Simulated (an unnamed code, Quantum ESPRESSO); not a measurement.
# Preparing K2TiF6 (P-3m1) as a host crystal, part 2 of 2

Before any defect goes in: K2TiF6 (P-3m1) at rest, and how it screens a charge.

unnamed code; plane-wave PAW DFT, PBEsol; relaxation of the host's cell and atoms (the session's first sound run).

So far. Step 3 (Dielectric tensors of the host): The principal values of the electronic dielectric tensor are 2.30, 2.35 and 2.35. The principal values of the static dielectric tensor are 9.46, 9.46 and 10.69.

## (4) Defect free supercell on its symmetric sites

This step: plane-wave PAW DFT, PBEsol; single point of the defect-free supercell (unnamed code).

System of this step: K2TiF6. It takes space group P-3m1 (No. 164, trigonal). Conventional cell: a = 5.711 Å, b = 5.711 Å, c = 4.635 Å, α = 90.00°, β = 90.00°, γ = 120.00°. Nearest to K lie 12 F at 2.81 to 3.00 Å. Nearest to Ti lie 6 F at 1.87 Å. Nearest to F lie 1 Ti at 1.87 Å and 4 K at 2.81 to 3.00 Å. Nearest to F lie 1 Ti at 1.87 Å and 4 K at 2.81 to 3.00 Å. Farther neighbours and most contacts between anions are not listed.

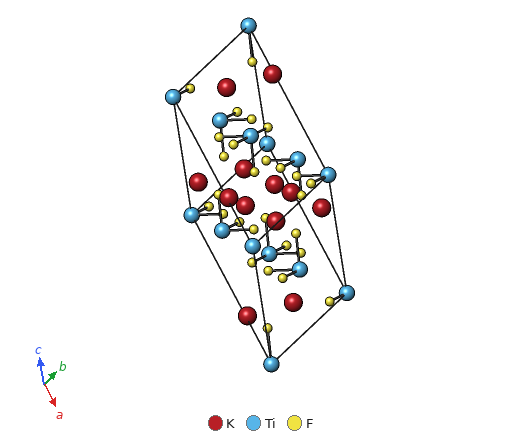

The cell of this step (potassium red, titanium blue, fluorine yellow). Bonds to atoms that aren't drawn are left out. Some periodic images of atoms are drawn too.

File pristine.point/input.yaml:

```yaml
crystal:
  lattice:
    - [-8.5671013873, 4.9462182921, 4.6353978766]
    - [8.5671013873, -4.9462182921, 4.6353978766]
    - [2.8557004624, 4.9462182921, -4.6353978766]
  atoms:
    - { symbol: K, position: [0.1832393981, 0.0165727314, 0.5] }
    - { symbol: K, position: [0.1832393981, 0.5165727314, 0.0] }
    - { symbol: K, position: [0.6832393981, 0.0165727314, 0.0] }
    - { symbol: K, position: [0.6832393981, 0.5165727314, 0.5] }
    - { symbol: K, position: [0.3167606019, 0.4834272686, 0.5] }
    - { symbol: K, position: [0.3167606019, 0.9834272686, 0.0] }
    - { symbol: K, position: [0.8167606019, 0.4834272686, 0.0] }
    - { symbol: K, position: [0.8167606019, 0.9834272686, 0.5] }
    - { symbol: Ti, position: [0.0, 0.0, 0.0] }
    - { symbol: Ti, position: [0.0, 0.5, 0.5] }
    - { symbol: Ti, position: [0.5, 0.0, 0.5] }
    - { symbol: Ti, position: [0.5, 0.5, 0.0] }
    - { symbol: F, position: [0.4658126799, 0.0443482959, 0.735606848] }
    - { symbol: F, position: [0.4658126799, 0.5443482959, 0.235606848] }
    - { symbol: F, position: [0.9658126799, 0.0443482959, 0.235606848] }
    - { symbol: F, position: [0.9658126799, 0.5443482959, 0.735606848] }
    - { symbol: F, position: [0.4658126799, 0.3087414479, 0.0] }
    - { symbol: F, position: [0.4658126799, 0.8087414479, 0.5] }
    - { symbol: F, position: [0.9658126799, 0.3087414479, 0.5] }
    - { symbol: F, position: [0.9658126799, 0.8087414479, 0.0] }
    - { symbol: F, position: [0.230205832, 0.3087414479, 0.764393152] }
    - { symbol: F, position: [0.230205832, 0.8087414479, 0.264393152] }
    - { symbol: F, position: [0.730205832, 0.3087414479, 0.264393152] }
    - { symbol: F, position: [0.730205832, 0.8087414479, 0.764393152] }
    - { symbol: F, position: [0.269794168, 0.1912585521, 0.235606848] }
    - { symbol: F, position: [0.269794168, 0.6912585521, 0.735606848] }
    - { symbol: F, position: [0.769794168, 0.1912585521, 0.735606848] }
    - { symbol: F, position: [0.769794168, 0.6912585521, 0.235606848] }
    - { symbol: F, position: [0.0341873201, 0.4556517041, 0.264393152] }
    - { symbol: F, position: [0.0341873201, 0.9556517041, 0.764393152] }
    - { symbol: F, position: [0.5341873201, 0.4556517041, 0.764393152] }
    - { symbol: F, position: [0.5341873201, 0.9556517041, 0.264393152] }
    - { symbol: F, position: [0.0341873201, 0.1912585521, 0.0] }
    - { symbol: F, position: [0.0341873201, 0.6912585521, 0.5] }
    - { symbol: F, position: [0.5341873201, 0.1912585521, 0.5] }
    - { symbol: F, position: [0.5341873201, 0.6912585521, 0.0] }
basis:
  ecutwfc: 420
  xc_grid: 2
hamiltonian:
  xc: pbesol
kpoints:
  mp_grid: { grid: [1, 1, 1] }
scf:
  occupations: { method: fermi_dirac, width: 0.01 }
  max_iter: 80
output:
  forces: true
```

On the command line:

```
$ dft run input.yaml --threads 8 --pin off --max-ram 14131MiB --backend cpu --events-out ev --progress --plain --runs-dir out
```

Numbers of over 12 decimals in the logs are rounded to 6 here.

Log:

```text
[...]
Crystal: 36 atoms, lattice volume = 523.797 Å³
Basis set: ecut = 420 eV, 10285 PW (Γ), exchange–correlation on 150×150×100 points (8 copies of the dense FFT grid, shifted against one another)
Bands: 180, of which v1, the nominal top of the filled ones, is band 144 counted from 1 (143 counted from 0)
Symmetry: 16 space group operations
[...]
k-points: 1
[...]
SCF iter   1: F=—  HF=-41285.249922 eV  |F-HF|=—  |Δ(HF+E_count)|=         —  Δρ=1.31e-2  dr2=6.17e-1  ethr=1.77e-3  ⟨swp⟩=6.0  Hψ=749  notcnv=0  defer=4
[...]
SCF iter   7: F=-41285.096040 eV  HF=-41285.096040 eV  |F-HF|=2.71e-7  |Δ(HF+E_count)|=   7.31e-8  Δρ=1.20e-5  dr2=4.88e-7  ethr=1.82e-10  ⟨swp⟩=4.0  Hψ=532  notcnv=0
SCF 1 converged in 7 iterations: F = -41285.096040 eV  dr2 = 4.88e-7
[...]
SCF converged after 7 iterations
Free energy (F): -41285.096040 eV
[...]
Internal energy: -41285.096040 eV  (E = F + TS)
E sigma→0 (E₀):  -41285.096040 eV
Fermi energy:    4.109598 eV
[...]
--- Forces (eV/Å), atoms counted from 1 ---
  atom   1  K      0.00253816    -0.00146541     0.00054917
  atom   2  K      0.00253816    -0.00146541     0.00054917
  atom   3  K      0.00253816    -0.00146541     0.00054917
  atom   4  K      0.00253816    -0.00146541     0.00054917
  atom   5  K     -0.00253816     0.00146541    -0.00054917
  atom   6  K     -0.00253816     0.00146541    -0.00054917
  atom   7  K     -0.00253816     0.00146541    -0.00054917
  atom   8  K     -0.00253816     0.00146541    -0.00054917
  atom   9  Ti    -0.00000000    -0.00000000    -0.00000000
  atom  10  Ti     0.00000000    -0.00000000     0.00000000
  atom  11  Ti     0.00000000     0.00000000     0.00000000
  atom  12  Ti    -0.00000000    -0.00000000    -0.00000000
  atom  13  F     -0.00538740     0.00520951     0.01588027
  atom  14  F     -0.00538740     0.00520951     0.01588027
  atom  15  F     -0.00538740     0.00520951     0.01588027
  atom  16  F     -0.00538740     0.00520951     0.01588027
  atom  17  F      0.00276974    -0.00159911    -0.00250649
  atom  18  F      0.00276974    -0.00159911    -0.00250649
  atom  19  F      0.00276974    -0.00159911    -0.00250649
  atom  20  F      0.00276974    -0.00159911    -0.00250649
  atom  21  F     -0.00720527     0.00206087     0.01588027
  atom  22  F     -0.00720527     0.00206087     0.01588027
  atom  23  F     -0.00720527     0.00206087     0.01588027
  atom  24  F     -0.00720527     0.00206087     0.01588027
  atom  25  F      0.00720527    -0.00206087    -0.01588027
  atom  26  F      0.00720527    -0.00206087    -0.01588027
  atom  27  F      0.00720527    -0.00206087    -0.01588027
  atom  28  F      0.00720527    -0.00206087    -0.01588027
  atom  29  F      0.00538740    -0.00520951    -0.01588027
  atom  30  F      0.00538740    -0.00520951    -0.01588027
  atom  31  F      0.00538740    -0.00520951    -0.01588027
  atom  32  F      0.00538740    -0.00520951    -0.01588027
  atom  33  F     -0.00276974     0.00159911     0.00250649
  atom  34  F     -0.00276974     0.00159911     0.00250649
  atom  35  F     -0.00276974     0.00159911     0.00250649
  atom  36  F     -0.00276974     0.00159911     0.00250649
  max |Σ_I F_I| component: 3.47e-18 eV/Å
```

Run time: 2.8 s. Hardware: 8 threads of AMD EPYC 7R43, shared host; peak memory 0.75 GiB.

## (5) Defect free supercell relaxed from displaced atoms

This step: plane-wave PAW DFT, PBEsol; relaxation of the defect-free supercell from random displacements, a test of the host's stability (unnamed code).

pristine.rattled/input.yaml, as its differences from pristine.point/input.yaml of step 4:

```diff
@@ -54 +54,5 @@
   forces: true
+relax:
+  f_tol: 0.01
+  max_steps: 120
+  random_displacement: { amplitude: 0.08, seed: 2012 }
```

Log:

```text
[...]
Crystal: 36 atoms, lattice volume = 523.797 Å³
Basis set: ecut = 420 eV, 10285 PW (Γ), exchange–correlation on 150×150×100 points (8 copies of the dense FFT grid, shifted against one another)
Bands: 180, of which v1, the nominal top of the filled ones, is band 144 counted from 1 (143 counted from 0)
Symmetry: 1 space group operations
k-points: 1
[...]
SCF iter   1: F=—  HF=-41284.307980 eV  |F-HF|=—  |Δ(HF+E_count)|=         —  Δρ=1.30e-2  dr2=6.08e-1  ethr=1.77e-3  ⟨swp⟩=6.0  Hψ=749  notcnv=0  defer=12
[...]
SCF iter   8: F=-41284.155257 eV  HF=-41284.155257 eV  |F-HF|=6.72e-8  |Δ(HF+E_count)|=   1.02e-7  Δρ=8.09e-6  dr2=3.36e-7  ethr=8.68e-10  ⟨swp⟩=4.0  Hψ=525  notcnv=0
SCF 1 converged in 8 iterations: F = -41284.155257 eV  dr2 = 3.36e-7
[...]
relax step   1: F+E_penalty+E_count = -41284.15525682 eV  Δ(F+E_penalty+E_count) = +0.000e0 eV  max|allowed force component| = 4.330e0 eV/Å  Δτ_max = 0.0000 Å  (8 SCF iters, dr2 threshold 2.50e-6 eV, accepted)
[...]
relax step   2: F+E_penalty+E_count = -41284.81662092 eV  Δ(F+E_penalty+E_count) = -6.614e-1 eV  max|allowed force component| = 1.798e0 eV/Å  Δτ_max = 0.1929 Å  (8 SCF iters, dr2 threshold 1.00e-4 eV, accepted)
relax step   3: F+E_penalty+E_count = -41285.08842379 eV  Δ(F+E_penalty+E_count) = -2.718e-1 eV  max|allowed force component| = 1.049e-1 eV/Å  Δτ_max = 0.1528 Å  (8 SCF iters, dr2 threshold 1.00e-4 eV, accepted)
relax step   4: F+E_penalty+E_count = -41285.07952705 eV  Δ(F+E_penalty+E_count) = +8.897e-3 eV  max|allowed force component| = 7.752e-2 eV/Å  Δτ_max = 0.0771 Å  (8 SCF iters, dr2 threshold 6.88e-7 eV, rejected (line search))
relax step   5: F+E_penalty+E_count = -41285.09629911 eV  Δ(F+E_penalty+E_count) = -7.875e-3 eV  max|allowed force component| = 1.779e-2 eV/Å  Δτ_max = 0.0385 Å  (8 SCF iters, accepted)
SCF iter   1: F=—  HF=-41285.097237 eV  |F-HF|=—  |Δ(HF+E_count)|=         —  Δρ=1.16e-3  dr2=3.61e-3  ethr=9.17e-6  ⟨swp⟩=4.0  Hψ=413  notcnv=0  defer=24
[...]
SCF iter   7: F=-41285.096806 eV  HF=-41285.096806 eV  |F-HF|=4.04e-9  |Δ(HF+E_count)|=   8.50e-8  Δρ=3.06e-6  dr2=3.63e-8  ethr=3.47e-11  ⟨swp⟩=2.0  Hψ=550  notcnv=0
SCF 6 converged in 7 iterations: F = -41285.096806 eV  dr2 = 3.63e-8
relax step   6: F+E_penalty+E_count = -41285.09680602 eV  Δ(F+E_penalty+E_count) = -5.069e-4 eV  max|allowed force component| = 2.374e-3 eV/Å  Δτ_max = 0.0122 Å  (7 SCF iters, accepted)
SCF converged after 7 iterations
Free energy (F): -41285.096806 eV
[...]
Internal energy: -41285.096806 eV  (E = F + TS)
E sigma→0 (E₀):  -41285.096806 eV
Fermi energy:    4.110726 eV
[...]
--- Forces (eV/Å), atoms counted from 1 ---
  atom   1  K     -0.00078555    -0.00029727    -0.00024152
  atom   2  K      0.00079108     0.00043024     0.00000580
  atom   3  K     -0.00020850    -0.00055276     0.00032272
  atom   4  K     -0.00074973    -0.00022173     0.00066970
  atom   5  K      0.00053826     0.00052941    -0.00076134
  atom   6  K     -0.00105918    -0.00051032     0.00013968
  atom   7  K      0.00012932     0.00024302    -0.00041628
  atom   8  K      0.00064372    -0.00089154     0.00055773
  atom   9  Ti    -0.00121654     0.00086731     0.00072012
  atom  10  Ti     0.00132058    -0.00205201    -0.00044268
  atom  11  Ti     0.00237419     0.00072319    -0.00122506
  atom  12  Ti    -0.00150739     0.00132013     0.00019759
  atom  13  F      0.00065001    -0.00081822    -0.00028261
  atom  14  F      0.00030571     0.00063619    -0.00176753
  atom  15  F     -0.00034015    -0.00018148     0.00068042
  atom  16  F     -0.00008337     0.00053110    -0.00024915
  atom  17  F      0.00035649     0.00022231    -0.00022405
  atom  18  F     -0.00110318     0.00126792    -0.00083593
  atom  19  F     -0.00020710     0.00005418    -0.00030879
  atom  20  F      0.00015597     0.00047563     0.00011468
  atom  21  F      0.00018317     0.00049011     0.00072151
  atom  22  F     -0.00011419     0.00061460    -0.00070201
  atom  23  F     -0.00017331     0.00064485    -0.00010810
  atom  24  F      0.00082890    -0.00126344     0.00050801
  atom  25  F     -0.00076821     0.00022492     0.00081517
  atom  26  F     -0.00070104    -0.00036933    -0.00079463
  atom  27  F      0.00015509    -0.00080476     0.00129716
  atom  28  F      0.00048795    -0.00076271    -0.00078055
  atom  29  F     -0.00192342     0.00051955    -0.00134479
  atom  30  F      0.00217962    -0.00068008     0.00091880
  atom  31  F     -0.00005382    -0.00011433     0.00133548
  atom  32  F      0.00012352     0.00028279     0.00030742
  atom  33  F     -0.00006196    -0.00095564     0.00164917
  atom  34  F     -0.00087002    -0.00011113    -0.00106551
  atom  35  F      0.00093479    -0.00047851    -0.00019680
  atom  36  F     -0.00023615     0.00097956     0.00080972
  max |Σ_I F_I| component: 2.35e-5 eV/Å
--- Relaxed structure (6 steps of the walk, 5 accepted, 0 SCFs on fresh bases) ---
  F+E_penalty+E_count = -41285.09680602 eV   max|allowed force component| = 2.374e-3 eV/Å
  atoms:
    - { symbol: K, position: [0.183896, 0.016959, 0.500041] }
    - { symbol: K, position: [0.183857, 0.516967, -0.000351] }
    - { symbol: K, position: [0.683960, 0.017129, -5.78243093170038e-6] }
    - { symbol: K, position: [0.683788, 0.516916, 0.499940] }
    - { symbol: K, position: [0.317356, 0.483337, 0.499705] }
    - { symbol: K, position: [0.317613, 0.983633, 9.016898505129067e-5] }
    - { symbol: K, position: [0.817549, 0.483488, -0.000144] }
    - { symbol: K, position: [0.817374, 0.983167, 0.499921] }
    - { symbol: Ti, position: [0.000275, -0.000224, -2.0994434037675192e-5] }
    - { symbol: Ti, position: [0.001084, 0.500696, 0.499955] }
    - { symbol: Ti, position: [0.501032, 0.000467, 0.499815] }
    - { symbol: Ti, position: [0.500279, 0.499833, -0.000248] }
    - { symbol: F, position: [0.467541, 0.046074, 0.735802] }
    - { symbol: F, position: [0.466874, 0.545552, 0.235804] }
    - { symbol: F, position: [0.966623, 0.045214, 0.235841] }
    - { symbol: F, position: [0.967416, 0.546073, 0.735811] }
    - { symbol: F, position: [0.464602, 0.307869, -0.000107] }
    - { symbol: F, position: [0.465134, 0.808336, 0.499621] }
    - { symbol: F, position: [0.965450, 0.308694, 0.499805] }
    - { symbol: F, position: [0.964580, 0.807786, -1.2815580092778297e-5] }
    - { symbol: F, position: [0.230707, 0.309294, 0.763947] }
    - { symbol: F, position: [0.231595, 0.810275, 0.263867] }
    - { symbol: F, position: [0.731587, 0.310308, 0.263981] }
    - { symbol: F, position: [0.730796, 0.809341, 0.763959] }
    - { symbol: F, position: [0.269774, 0.190221, 0.235948] }
    - { symbol: F, position: [0.270567, 0.691117, 0.735941] }
    - { symbol: F, position: [0.770503, 0.190711, 0.735783] }
    - { symbol: F, position: [0.769787, 0.690241, 0.235632] }
    - { symbol: F, position: [0.034680, 0.455346, 0.264019] }
    - { symbol: F, position: [0.033864, 0.954199, 0.764070] }
    - { symbol: F, position: [0.533694, 0.454100, 0.763733] }
    - { symbol: F, position: [0.534650, 0.954981, 0.263926] }
    - { symbol: F, position: [0.035942, 0.191773, 5.511965861769485e-5] }
    - { symbol: F, position: [0.036828, 0.692764, 0.500108] }
    - { symbol: F, position: [0.536971, 0.192632, 0.499982] }
    - { symbol: F, position: [0.535744, 0.691632, -0.000525] }
```

Wall time 16 s (8 threads); peak memory 0.76 GiB; 1.7 min of CPU time.

The steps of the relaxation:

```
step  energy less that of the first step (eV)  largest force component (eV/Å)
   1                                   0.0000                          4.3300
   2                                  -0.6614                          1.7977
   3                                  -0.9332                          0.1049
   4                                  -0.9243                          0.0775
   5                                  -0.9410                          0.0178
   6                                  -0.9415                          0.0024
```

Relaxation step 4 was tried and not accepted.

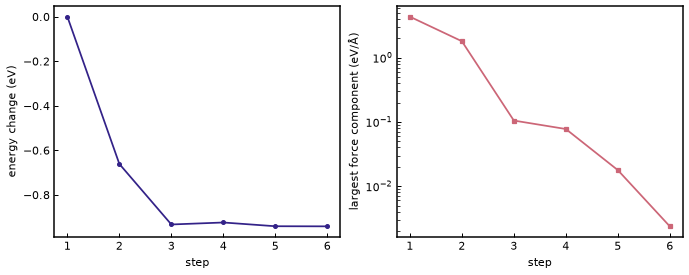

Energy and largest force along the relaxation.

The atoms that moved most (Å, from the sites as typed, ahead of the random displacement, the mean shift of all atoms taken out):

```
atom      dx      dy      dz  length
 F35  -0.008   0.005   0.015   0.017
 F20   0.007  -0.003  -0.015   0.016
 F17   0.007  -0.004  -0.014   0.016
 F34  -0.005   0.004   0.014   0.016
 F22   0.004  -0.005   0.011   0.013
 F30  -0.006   0.002  -0.011   0.013
 F23   0.005  -0.005   0.011   0.013
 F31  -0.007   0.000  -0.011   0.013
```

Final coordinates:

```xyz
36
Lattice="-8.5671 4.9462 4.6354 8.5671 -4.9462 4.6354 2.8557 4.9462 -4.6354" Properties=species:S:1:pos:R:3 pbc="T T T"
K    -0.0022    3.2990   -1.3868
K     2.8528   -1.6494    3.2502
K    -5.7128    3.2983    3.2499
K    -0.0019    3.2982    3.2483
K     2.8490    1.6507    1.3952
K     5.7061   -3.2938    6.0314
K    -2.8623    1.6516    6.0315
K     2.8480    1.6527    6.0289
Ti   -0.0043    0.0024    0.0003
Ti    5.7079    0.0017    0.0085
Ti   -2.8611    4.9481    0.0078
Ti   -0.0045    0.0010    4.6371
F    -1.5095    5.7241   -1.0299
F     1.3474    0.7772    3.6000
F    -7.2203    5.7240    3.5971
F    -1.5084    5.7235    3.6048
F    -1.3431    0.7747    3.5812
F     4.3670    0.7737    3.5871
F    -4.1992    5.7206    3.5894
F    -1.3433    0.7755    8.2157
F     2.8549    3.3899   -1.0381
F     5.7111   -1.5571    3.6064
F    -2.8553    3.3894    3.6059
F     2.8545    3.3902    3.5979
F    -0.0077    1.5605    1.0385
F     5.7045    1.5600    1.0464
F    -2.8660    6.5071    1.0450
F    -0.0086    1.5589    5.6756
F     4.3578   -0.7748    1.0476
F    10.0666   -0.7729    1.0383
F     1.4991    4.1713    1.0386
F     4.3547   -0.7736    5.6816
F     1.3352   -0.7705    1.0553
F     7.0476   -0.7708    1.0638
F    -1.5222    4.1762    1.0644
F     1.3340   -0.7736    5.6918
```

The relaxation ends 26 meV an atom lower than the displaced start, with a largest force component of 0.0024 eV/Å.

## (6) Results

```
primitive cell vectors, lengths                        : 5.711, 5.711, 4.635 Å
electronic dielectric constant                         : (2.35, 2.35, 2.30) along x, y and z
static dielectric constant                             : (9.46, 9.46, 10.69) along x, y and z
gap on the k-mesh of the response run (PBEsol)         : 5.02 eV
symmetric supercell less the displaced and relaxed one : 0.001 eV
```

In words: Step 5: The energy fell by 0.942 eV from the randomly displaced start; against the sites as typed, F35 ends farthest off, by 0.02 Å, once the mean shift is taken out. The displaced cell ends within 0.01 eV of the symmetric one, so no lower structure shows in this supercell. The k-mesh can miss the band edges, so this gap is an upper bound at this level. All at zero temperature.

[Logs are printed without paths, hosts, clocks, repeated set-up lines and the standing remarks that a program may print on its own settings, such as how far it seeks lower states.]

[Hosts, paths, dates, database ids (printed as entryN), source tags and the programs' standing remarks are cut or masked in the printed files.]

[Runs of the host that timed out are not shown.]

[For some hosts the program warned that the k-mesh of the response run may be too coarse for force constants and the static dielectric constant; such warnings are not always shown.]

[This study's Quantum ESPRESSO runs used version 7.5.]
